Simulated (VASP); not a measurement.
# GaN: electron bands, by element

GaN, hexagonal, space group P6₃mc (No. 186); a = 3.158 Å and c = 5.147 Å. An LDA calculation by VASP (a plane-wave cutoff of 460 eV and 9 × 9 × 4 k-points). The size of the dots shows how much of each state lies on each element, as shares of the weight projected on atoms.

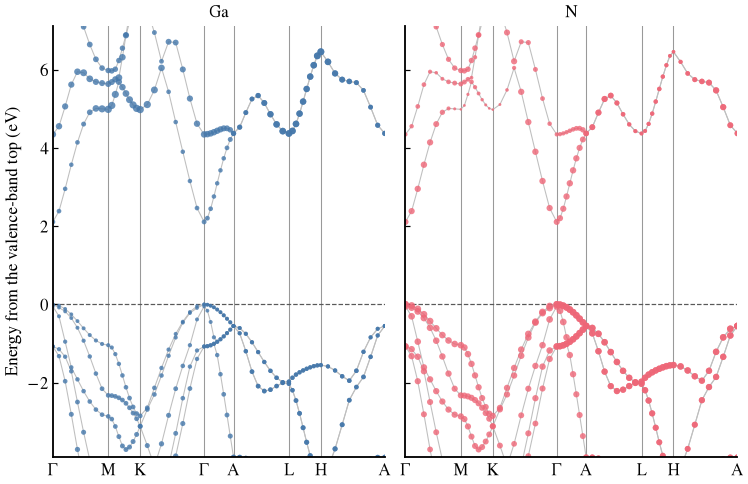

At the valence-band top, at Γ, 77 % of the weight lies on N and 23 % on Ga. At the conduction-band bottom, at Γ, 61 % of the weight lies on N and 39 % on Ga. Both band edges lie at Γ on this path. The gap is 2.11 eV and direct on this path, to within 0.01 eV. Gaps from LDA tend to fall short of measured ones, often by a third or more.

The run (VASP, SCF and bands, LDA, GaN, 4 atoms, k-mesh 9×9×4, cutoff 460 eV) took 12 s on 8 MPI ranks of Intel Xeon 6975P-C (Granite Rapids), shared host.
